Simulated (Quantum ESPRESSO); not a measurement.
## InTe (Pm-3m): the Te K absorption edge

Aim: the near-edge shape at the Te K edge of InTe (Pm-3m), and what the core hole does to it.

Calculated with Quantum ESPRESSO 7.5; X-ray absorption near-edge structure, plane-wave PAW LDA, one-electron final states by a Lanczos continued fraction.

### Step 1. The starting structure

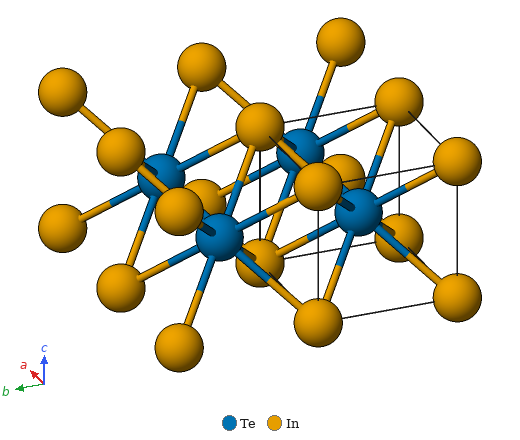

The cell as given, from a free direction (tellurium blue, indium orange). 2×2×1 cells are drawn. Some periodic images of atoms are drawn too.

### Step 2. The field without a hole

A plain self-consistent run shows whether there is a gap, which decides the set-up of the core-hole run.

The PAW data sets are made with ld1.x, with reconstruction data.

Input file scf.in:

```
&control
   calculation='scf', prefix='x', pseudo_dir='../pp', outdir='tmp', tprnfor=.true.
/
&system
   ibrav=0, nat=2, ntyp=2, nbnd=14
   ecutwfc=41, ecutrho=240
   occupations='smearing', smearing='mv', degauss=0.015
/
&electrons
   conv_thr=2.0e-08, electron_maxstep=120
   mixing_beta=0.5
/
ATOMIC_SPECIES
Te3 1.0 Te.lda-n-kjpaw.UPF
In 1.0 In.lda-dn-kjpaw.UPF
CELL_PARAMETERS angstrom
  3.61000000 0.00000000 0.00000000
  0.00000000 3.61000000 0.00000000
  0.00000000 0.00000000 3.61000000
ATOMIC_POSITIONS crystal
Te3  0.50000000 0.50000000 0.50000000
In   0.00000000 0.00000000 0.00000000
K_POINTS automatic
7 7 7 0 0 0
```

On the command line:

```sh
> OMP_NUM_THREADS=1 mpirun --oversubscribe --bind-to none -np 4 pw.x -nk 4 -in scf.in > scf.out
```

Output:

```text
     [... banner and references ...]
using ibrav=0 with symmetry is DISCOURAGED, use correct ibrav instead

     G-vector sticks info
     --------------------

     Using Slab Decomposition

     bravais-lattice index     =            0
     lattice parameter (alat)  =       6.8219  a.u.
     unit-cell volume          =     317.4813 (a.u.)^3
     number of atoms/cell      =            2
     number of atomic types    =            2
     number of electrons       =        19.00
     number of Kohn-Sham states=           14
     kinetic-energy cutoff     =      41.0000  Ry
     charge density cutoff     =     240.0000  Ry
     scf convergence threshold =      2.0E-08
     mixing beta               =       0.5000
     number of iterations used =            8  plain     mixing
     Exchange-correlation= SLA  PZ   NOGX NOGC
                           (   1   1   0   0   0   0   0)

     celldm(1)=   6.821911  celldm(2)=   0.000000  celldm(3)=   0.000000
     celldm(4)=   0.000000  celldm(5)=   0.000000  celldm(6)=   0.000000

     crystal axes: (cart. coord. in units of alat)
               a(1) = (   1.000000   0.000000   0.000000 )
               a(2) = (   0.000000   1.000000   0.000000 )
               a(3) = (   0.000000   0.000000   1.000000 )

     reciprocal axes: (cart. coord. in units 2 pi/alat)
               b(1) = (  1.000000  0.000000  0.000000 )
               b(2) = (  0.000000  1.000000  0.000000 )
               b(3) = (  0.000000  0.000000  1.000000 )

     PseudoPot. #1 for Te:     Pseudo is Projector augmented-wave + core cor, Zval =  6.0

     PseudoPot. #2 for In:     Pseudo is Projector augmented-wave + core cor, Zval = 13.0

     atomic species   valence    mass     pseudopotential
     Te3               6.00     1.00000     Te( 1.00)
     In               13.00     1.00000     In( 1.00)

     48 Sym. Ops., with inversion, found

   Cartesian axes

     site n.     atom                  positions (alat units)
         1        Te3    tau(   1) = (   0.5000000   0.5000000   0.5000000  )
         2        In     tau(   2) = (   0.0000000   0.0000000   0.0000000  )

     number of k points=    20  Marzari-Vanderbilt smearing, width (Ry)=  0.0150
                       cart. coord. in units 2pi/alat
        k(    1) = (   0.0000000   0.0000000   0.0000000), wk =   0.0058309
        k(    2) = (   0.0000000   0.0000000   0.1428571), wk =   0.0349854
        k(    3) = (   0.0000000   0.0000000   0.2857143), wk =   0.0349854
        k(    4) = (   0.0000000   0.0000000   0.4285714), wk =   0.0349854
        k(    5) = (   0.0000000   0.1428571   0.1428571), wk =   0.0699708
[...]
k(   18) = (   0.2857143   0.2857143   0.4285714), wk =   0.1399417
        k(   19) = (   0.2857143   0.4285714   0.4285714), wk =   0.1399417
        k(   20) = (   0.4285714   0.4285714   0.4285714), wk =   0.0466472

     Dense  grid:    19933 G-vectors     FFT dimensions: (  36,  36,  36)

     Smooth grid:    11123 G-vectors     FFT dimensions: (  27,  27,  27)

     Initial potential from superposition of free atoms

     starting charge      18.9971, renormalised to      19.0000
     Starting wfcs are   13 randomized atomic wfcs +    1 random wfcs
     Checking if some PAW data can be deallocated...

     per-process dynamical memory:    35.2 Mb

     Self-consistent Calculation

     iteration #  1     ecut=    41.00 Ry     beta= 0.50
     Davidson diagonalization with overlap
     ethr =  1.00E-02,  avg # of iterations =  4.6

     Threshold (ethr) on eigenvalues was too large:
     Diagonalizing with lowered threshold

     Davidson diagonalization with overlap
     ethr =  9.55E-05,  avg # of iterations =  4.7

     total energy              =    -751.60208519 Ry
     estimated scf accuracy    <       0.01774682 Ry

     iteration #  2     ecut=    41.00 Ry     beta= 0.50
     Davidson diagonalization with overlap
     ethr =  9.34E-05,  avg # of iterations =  2.0

     total energy              =    -751.60616850 Ry
     estimated scf accuracy    <       0.00188525 Ry

     iteration #  3     ecut=    41.00 Ry     beta= 0.50
     Davidson diagonalization with overlap
     ethr =  9.92E-06,  avg # of iterations =  2.0

     total energy              =    -751.60640189 Ry
     estimated scf accuracy    <       0.00025088 Ry

     iteration #  4     ecut=    41.00 Ry     beta= 0.50
     Davidson diagonalization with overlap
     ethr =  1.32E-06,  avg # of iterations =  2.4

     total energy              =    -751.60641756 Ry
     estimated scf accuracy    <       0.00000901 Ry

     iteration #  5     ecut=    41.00 Ry     beta= 0.50
     Davidson diagonalization with overlap
     ethr =  4.74E-08,  avg # of iterations =  3.2

     total energy              =    -751.60642135 Ry
     estimated scf accuracy    <       0.00000054 Ry

     iteration #  6     ecut=    41.00 Ry     beta= 0.50
     Davidson diagonalization with overlap
     ethr =  2.86E-09,  avg # of iterations =  2.5

     total energy              =    -751.60642143 Ry
     estimated scf accuracy    <       0.00000004 Ry

     iteration #  7     ecut=    41.00 Ry     beta= 0.50
     Davidson diagonalization with overlap
     ethr =  2.34E-10,  avg # of iterations =  3.1

     End of self-consistent calculation

          k = 0.0000 0.0000 0.0000 (  1365 PWs)   bands (ev):

    -3.8230  -3.8230  -3.6390  -3.6390  -3.6390  -2.8237   8.1416   9.1090
     9.1090   9.1090  14.7624  14.7624  19.5361  19.5361

          k = 0.0000 0.0000 0.1429 (  1382 PWs)   bands (ev):

    -3.8203  -3.7939  -3.6543  -3.6543  -3.6380  -2.6245   6.4639   9.3503
     9.3503  10.0498  14.9281  16.0105  18.4859  18.4860

          k = 0.0000 0.0000 0.2857 (  1410 PWs)   bands (ev):

    -3.8143  -3.7304  -3.6885  -3.6885  -3.6358  -2.0737   4.3515  10.0109
    10.0109  10.9925  15.4061  15.7409  16.5278  16.5278

          k = 0.0000 0.0000 0.4286 (  1414 PWs)   bands (ev):

    -3.8094  -3.7156  -3.7156  -3.6802  -3.6341  -1.4356   2.8634  10.7802
    10.7802  12.1468  13.8303  14.9972  14.9972  16.0375

          k = 0.0000 0.1429 0.1429 (  1404 PWs)   bands (ev):

    -3.8049  -3.7765  -3.6838  -3.6558  -3.6495  -2.4118   6.1617   7.9344
     9.5779  11.3326  15.5509  16.5511  16.5542  18.0002

[...]
k = 0.2857 0.2857 0.4286 (  1408 PWs)   bands (ev):

    -3.8560  -3.7774  -3.7383  -3.6512  -3.5937   0.0037   4.7185   7.0351
     8.2003   9.3776  11.4789  13.6581  15.6629  21.7734

          k = 0.2857 0.4286 0.4286 (  1415 PWs)   bands (ev):

    -3.8778  -3.7761  -3.7714  -3.6208  -3.5580   0.4282   5.6422   6.3394
     8.0562   8.4962  11.6639  12.3245  13.7849  22.6407

          k = 0.4286 0.4286 0.4286 (  1415 PWs)   bands (ev):

    -3.8343  -3.8136  -3.8136  -3.5563  -3.5563   0.6922   6.6366   7.3717
     7.3717   8.4530  10.4376  10.4376  11.7329  26.5050

     the Fermi energy is    11.0176 ev

!    total energy              =    -751.60642145 Ry
     total all-electron energy =    -25331.095782 Ry
     estimated scf accuracy    <          3.5E-09 Ry
     smearing contrib. (-TS)   =      -0.00043106 Ry
     internal energy E=F+TS    =    -751.60599039 Ry

     The total energy is F=E-TS. E is the sum of the following terms:
     one-electron contribution =     -32.81319635 Ry
     hartree contribution      =      33.42999315 Ry
     xc contribution           =     -62.30173909 Ry
     ewald contribution        =    -103.59970434 Ry
     one-center paw contrib.   =    -586.32134376 Ry

     convergence has been achieved in   7 iterations

     Forces acting on atoms (cartesian axes, Ry/au):

     atom    1 type  1   force =     0.00000000    0.00000000    0.00000000
     atom    2 type  2   force =     0.00000000    0.00000000    0.00000000

     Total force =     0.000000     Total SCF correction =     0.000000

     XML data file, charge density, pseudopotentials, collected wavefunctions

=------------------------------------------------------------------------------=
   JOB DONE.
=------------------------------------------------------------------------------=
```

Elapsed: 2.5 s, on 4 MPI ranks of Arm Neoverse V2, shared host; peak memory 0.07 GiB; 9.8 s of CPU time.

Absorbing atoms carry a label of their own (element plus a letter or digit), as the spectrum program needs them as separate species.

The mesh shows no gap, so the system is treated as a metal and the core electron is put at the Fermi level (neutral cell).

### Step 3. Spectrum without a core hole, Te atom 1

This cheap baseline ignores the attraction of the hole: it shows the absorber's empty states as they are in the ground state.

The absorber has 8 In at 3.13 Å (cubic, site symmetry m-3m).

Input file xspectra.in:

```
&input_xspectra
   calculation='xanes_dipole', edge='K'
   prefix='x', outdir='tmp', xiabs=1, xe0=11.0176
   xonly_plot=.false., x_save_file='xanes.sav'
   xniter=3000, xcheck_conv=20, xerror=0.005
   xcoordcrys=.false., xepsilon(1)=1, xepsilon(2)=0, xepsilon(3)=0
/
&plot
   xnepoint=501, xemin=-10, xemax=70, terminator=.true., cut_occ_states=.true.
   xgamma=0.4
/
&pseudos
   filecore='../Te.wfc'
/
&cut_occ
   cut_desmooth=0.1, cut_stepl=0.05, cut_stepu=0.05, cut_ierror=1e-5
/
7 7 7 0 0 0
```

On the command line:

```sh
> OMP_NUM_THREADS=1 mpirun --oversubscribe --bind-to none -np 4 xspectra.x -nk 4 -in xspectra.in > xspectra.out
```

Output:

```text
     [... banner and references ...]
Reading input_file

     calculation: xanes_dipole

     xepsilon  [cartesian coordinates]:   1.000000   0.000000   0.000000

     xonly_plot: FALSE
        => complete calculation: Lanczos + spectrum plot

     filecore (core-wavefunction file): ../Te.wfc

     main plot parameters:
        cut_occ_states: TRUE
        gamma_mode:  constant
        -> using xgamma [eV]:  0.40
        xemin [eV]: -10.00
        xemax [eV]:  70.00
        xnepoint:  501
        xe0 [eV]:  11.017600 (energy zero read in input file)

[...]
x_save_file name:
     ->  xanes.sav
     x_save_file version:  2

     ... End STEP 1 ...

     ... Begin STEP 2 ...

     The spectrum is calculated using the following parameters:
        xe0 [eV]:   11.0176
        the occupied states are elimintate from the spectrum
        xemin [eV]: -10.00
        xemax [eV]:  70.00
        xnepoint:  501
        constant broadening parameter [eV]:    0.400
        Core level energy [eV]: -0.3181E+05
         (from electron binding energy of neutral atoms in X-ray data booklet)

     Cross-section successfully written in xanes.dat

     ... End STEP 2 ...

                                END JOB XSpectra
```

Elapsed: 19 s, on 4 MPI ranks; peak memory 0.07 GiB; 74 s of CPU time.

The core hole lives too briefly for so narrow a line (tabulated full width 9.9 eV). The run keeps xgamma small, and the tables are broadened afterwards: Lorentzian half width 4.95 eV (not a setting of the program: the run's 0.4 eV curve was folded afterwards with a further Lorentzian).

The Te K spectrum, Te atom 1, no core hole (energy from the energy zero of the input (xe0, at the border of filled and empty states); intensity scaled to a mean of 1 over the first 20 eV; folded afterwards to Lorentzian half width 4.95 eV; the points at xe0, where the cut of filled states can leave a spike, are interpolated):

| E (eV) | intensity |
| --- | --- |
| -2.0 | 0.54 |
| -0.5 | 0.67 |
| 1.0 | 0.79 |
| 2.5 | 0.90 |
| 4.0 | 0.97 |
| 5.5 | 1.00 |
| 7.0 | 1.01 |
| 8.5 | 1.00 |
| 10.0 | 1.00 |
| 11.5 | 1.02 |
| 13.0 | 1.03 |
| 14.5 | 1.05 |
| 16.0 | 1.06 |
| 17.5 | 1.08 |
| 19.0 | 1.11 |
| 20.5 | 1.13 |
| 22.0 | 1.17 |
| 23.5 | 1.20 |
| 25.0 | 1.23 |
| 26.5 | 1.24 |
| 28.0 | 1.24 |
| 29.5 | 1.21 |
| 31.0 | 1.18 |

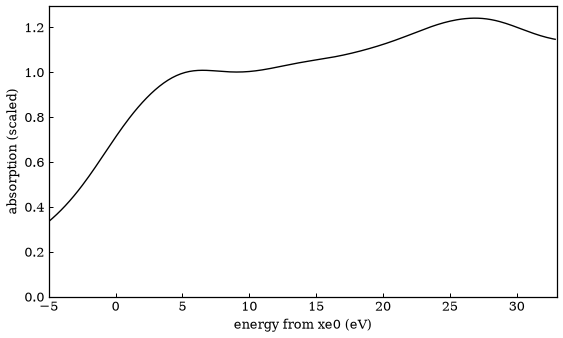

The Te K edge, Te atom 1, no core hole: main maxima at 26.8 eV.

Main maxima below 30 eV (height): 26.8 eV (1.24). A K edge sees empty p states on the absorber.

### Step 4. Reference energy of the supercell

The photon energy needs a difference of total energies, so the cell and mesh of the coming hole run are first run without a hole.

Input file scf.in:

```
&control
   calculation='scf', prefix='x', pseudo_dir='../pp', outdir='tmp', tprnfor=.true.
/
&system
   ibrav=0, nat=8, ntyp=2, nbnd=47
   ecutwfc=41, ecutrho=240
   occupations='smearing', smearing='mv', degauss=0.015
/
&electrons
   conv_thr=8.0e-08, electron_maxstep=120
   mixing_beta=0.5
/
ATOMIC_SPECIES
Te 1.0 Te.lda-n-kjpaw.UPF
In 1.0 In.lda-dn-kjpaw.UPF
CELL_PARAMETERS angstrom
  3.61000000 3.61000000 3.61000000
  -3.61000000 3.61000000 -3.61000000
  -3.61000000 -3.61000000 3.61000000
ATOMIC_POSITIONS crystal
Te   0.50000000 0.00000000 0.00000000
Te   0.50000000 0.50000000 0.50000000
Te   0.00000000 0.00000000 0.50000000
Te   0.00000000 0.50000000 0.00000000
In   0.00000000 0.00000000 0.00000000
In   0.00000000 0.50000000 0.50000000
In   0.50000000 0.00000000 0.50000000
In   0.50000000 0.50000000 0.00000000
K_POINTS automatic
5 5 5 0 0 0
```

On the command line:

```sh
> OMP_NUM_THREADS=1 mpirun --oversubscribe --bind-to none -np 4 pw.x -nk 4 -in scf.in > scf.out
```

Output:

```text
     [... banner and references ...]
[banner, memory and clock lines left out]
Found identity + (  0.0000 -0.5000 -0.5000) symmetry
     This is a supercell, fractional translations are disabled
     using ibrav=0 with symmetry is DISCOURAGED, use correct ibrav instead

     G-vector sticks info

     bravais-lattice index     =            0
     lattice parameter (alat)  =      11.8159  a.u.
     unit-cell volume          =    1269.9254 (a.u.)^3
[...]
atom    1 type  1   force =    -0.00000000    0.00000000   -0.00000000
     atom    2 type  1   force =     0.00000000   -0.00000000   -0.00000000
     atom    3 type  1   force =     0.00000000   -0.00000000    0.00000000
[...]
atom    7 type  2   force =    -0.00000000   -0.00000000   -0.00000000
     atom    8 type  2   force =     0.00000000    0.00000000   -0.00000000

     Total force =     0.000000     Total SCF correction =     0.000000

     XML data file, charge density, pseudopotentials, collected wavefunctions
[key lines of the parts left out:]
!    total energy              =   -3006.41688318 Ry
the Fermi energy is    10.7818 ev
convergence has been achieved in   7 iterations
```

Wall time 18 s (4 MPI ranks); peak memory 0.17 GiB.

Reference energy: -1378588.343 eV with the cores included.

### Step 5. The atom with a core hole

The final state has one core electron fewer, so a PAW data set is made for an atom with that hole.

Input file Te.lda-n-kjpaw-1sch.ld1.in:

```
&input
   title='Te', zed=52., rel=1, iswitch=3, dft='PZ',
   config='1s1 2s2 2p6 3s2 3p6 3d10 4s2 4p6 5s2 5p5 4d10 5d-1'
/
&inputp
   file_pseudopw='Te.lda-n-kjpaw-1sch.UPF', author='',
   lpaw=.true.,
   pseudotype=3,
   lloc=-1,
   rcloc=2.1,
   which_augfun='PSQ',
   rmatch_augfun_nc=.true.,
   nlcc=.true.,
   new_core_ps=.true.,
   rcore=1.8,
   tm=.true.,
   zval=7,
   lgipaw_reconstruction=.true., use_paw_as_gipaw=.true.
/
6
5S  1  0  2.00  0.00  1.70  2.10  0.0
5S  1  0  0.00  6.30  1.70  2.10  0.0
5P  2  1  5.00  0.00  1.60  2.30  0.0
5P  2  1  0.00  6.30  1.60  2.30  0.0
5D  3  2  0.00  0.50  1.60  2.40  0.0
5D  3  2  0.00  4.30  1.60  2.40  0.0
```

On the command line:

```sh
> ld1.x < Te.lda-n-kjpaw-1sch.ld1.in > Te.lda-n-kjpaw-1sch.ld1.out
```

Output:

```text
     [... banner and references ...]
PAW data will be used for GIPAW calculation
     --------------------------- All-electron run ----------------------------

     Te
     scalar relativistic calculation

     atomic number is 52.00
     dft =PZ   lsd =0 sic =0 latt =0  beta=0.20 tr2=1.0E-14
     Exchange-correlation= PZ
                           (   1   1   0   0   0   0   0)
     mesh =1245 r(mesh) =  99.36066 a.u. xmin = -7.00 dx = 0.01250
     1 Ry =  13.60569312 eV, c = 137.03599908

     n l     nl                  e(Ry)          e(Ha)          e(eV)
     1 0     1S 1( 1.00)     -2372.8521     -1186.4260    -32284.2974
     2 0     2S 1( 2.00)      -369.6346      -184.8173     -5029.1347
     2 1     2P 1( 6.00)      -335.4173      -167.7087     -4563.5853
[...]
3 2     3D 1(10.00)       -44.6601       -22.3300      -607.6312
[...]
4 2     4D 1(10.00)        -3.7223        -1.8612       -50.6448

     final scf error:  8.4E-15 reached in  36 iterations

     Etot =  -11231.908482 Ry,   -5615.954241 Ha, -152817.899992 eV

     Ekin =   11675.575798 Ry,    5837.787899 Ha,  158854.301335 eV
     Encl =  -27708.580174 Ry,  -13854.290087 Ha, -376994.438721 eV
     Eh   =    5108.760416 Ry,    2554.380208 Ha,   69508.226464 eV
     Exc  =    -307.664522 Ry,    -153.832261 Ha,   -4185.989069 eV

     normalization and overlap integrals

     s(1S/1S) =  1.000000  <r> =   0.0277  <r2> =    0.0010  r(max) =   0.0178
     s(1S/2S) = -0.014668
     s(1S/3S) = -0.006196
     s(1S/4S) = -0.002848
[...]
s(2S/2S) =  1.000000  <r> =   0.1183  <r2> =    0.0165  r(max) =   0.1001
[...]
s(2P/2P) =  1.000000  <r> =   0.1028  <r2> =    0.0129  r(max) =   0.0800
[...]
Ekin =   11675.575798 Ry,    5837.787899 Ha,  158854.301335 eV
     Encl =  -27708.580174 Ry,  -13854.290087 Ha, -376994.438721 eV
     Eh   =    5108.760416 Ry,    2554.380208 Ha,   69508.226464 eV
     Exc  =    -307.664522 Ry,    -153.832261 Ha,   -4185.989069 eV

     normalization and overlap integrals

[...]
s(3S/5S) = -0.000410
[...]
s(3P/5P) = -0.000291
     s(3D/3D) =  1.000000  <r> =   0.2886  <r2> =    0.0986  r(max) =   0.2314
     s(3D/4D) = -0.000675
     s(4S/4S) =  1.000000  <r> =   0.7447  <r2> =    0.6270  r(max) =   0.6864
     s(4S/5S) = -0.000262
     s(4P/4P) =  1.000000  <r> =   0.7931  <r2> =    0.7173  r(max) =   0.7127
     s(4P/5P) = -0.000186
     s(5S/5S) =  1.000000  <r> =   1.9717  <r2> =    4.4131  r(max) =   1.7096
     s(5P/5P) =  1.000000  <r> =   2.4696  <r2> =    7.0607  r(max) =   2.0112
     s(4D/4D) =  1.000000  <r> =   0.9211  <r2> =    0.9944  r(max) =   0.7778

     ------------------------ End of All-electron run ------------------------

     ---------------------- Testing the pseudopotential ----------------------

     Te
     scalar relativistic calculation

     atomic number is 52.00   valence charge is  7.00
     dft = SLA  PZ   NOGX NOGC   lsd =0 sic =0 latt =0  beta=0.20 tr2=1.0E-14
     mesh =1245 r(mesh) =  99.36066 xmin = -7.00 dx = 0.01250

     n l     nl             e AE (Ry)        e PS (Ry)    De AE-PS (Ry)
     1 0     5S   1( 2.00)       -1.27736       -1.27736        0.00000
     2 1     5P   1( 5.00)       -0.53385       -0.53385        0.00000

     eps = 2.3E-15  iter =  3

     Etot =  -11231.908482 Ry,   -5615.954241 Ha, -152817.899992 eV
     Etotps =  -324.376482 Ry,    -162.188241 Ha,   -4413.366876 eV

     Ekin =      45.776889 Ry,      22.888445 Ha,     622.826307 eV
     Encl =     -81.548519 Ry,     -40.774259 Ha,   -1109.524122 eV
     Ehrt =      19.059666 Ry,       9.529833 Ha,     259.319963 eV
     Ecxc =    -307.664519 Ry,    -153.832259 Ha,   -4185.989024 eV
     (Ecc =      -9.540260 Ry,      -4.770130 Ha,    -129.801850 eV)

     ---------------------- End of pseudopotential test ----------------------
```

Elapsed: 0.77 s, on 1 MPI rank; peak memory 0.13 GiB.

Removing the core electron and adding it to the valence shell costs the free atom 31916.1 eV.

(Part 1 of 4 ends here.)

[Banner, clock and machine lines of the logs are left out without a mark of their own.]

[Logs are printed without paths, hosts, clocks, repeated set-up lines and the standing remarks that a program may print on its own settings, such as how far it seeks lower states.]

[Hosts, paths, dates, database ids (printed as entryN), source tags and the programs' standing remarks are cut or masked in the printed files.]

[Lists of maxima count a maximum above −3 eV only where it reaches 4 % of the highest in the window and stands out from its surroundings by 2 % of it (1.5 % where it reaches 55 %); shoulders and weaker maxima are passed over, and of the rest the first, up to two pre-edge ones and the few strongest are named.]
